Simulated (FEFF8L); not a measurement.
# EXAFS of CaV₂O₅ at the Ca K edge

CaV₂O₅ in the orthorhombic space group Pmmn, a = 3.573 Å, b = 11.333 Å and c = 4.958 Å. The EXAFS of the Ca atoms was computed with FEFF from the structure: scattering paths within 4.8 Å, amplitude factor 0.9. Left: the oscillations, weighted by k². Right: the size of their Fourier transform over k from 3 to 14.5 1/Å. Ticks at the foot mark the neighbours' distances.

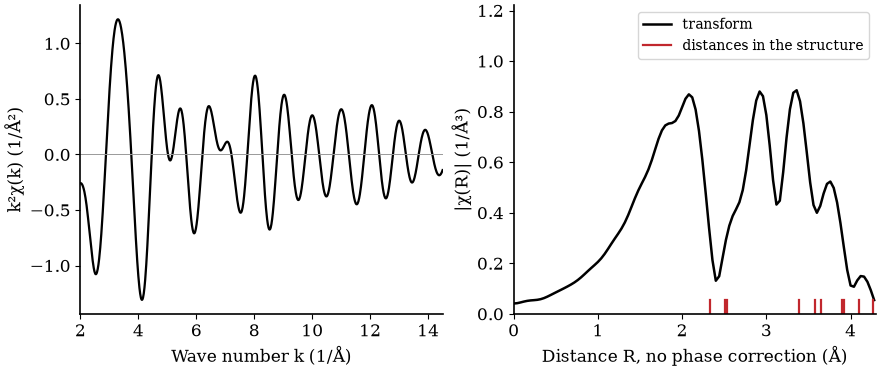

The nearest neighbours are two O at 2.33 Å, six O at 2.51 to 2.54 Å, four V at 3.39 Å and two Ca at 3.57 Å. The transform's peaks needn't stand at these distances: no phase correction is made, shells interfere, scattering over several neighbours adds peaks of its own, and a heavy neighbour alone can give two peaks. The highest peak lies at 3.35 Å. Thermal motion is put in for 77 K by a Debye model, whose Debye temperature of 500 K is assumed. As all pairs share one Debye temperature, stiff bonds come out too soft and soft ones too stiff. The cell comes from a calculation, not from diffraction.

Cost of the run (FEFF8L, EXAFS paths, CaV2O5, core hole full): 0.94 s of wall time on 1 thread of Arm Neoverse N1, shared host.
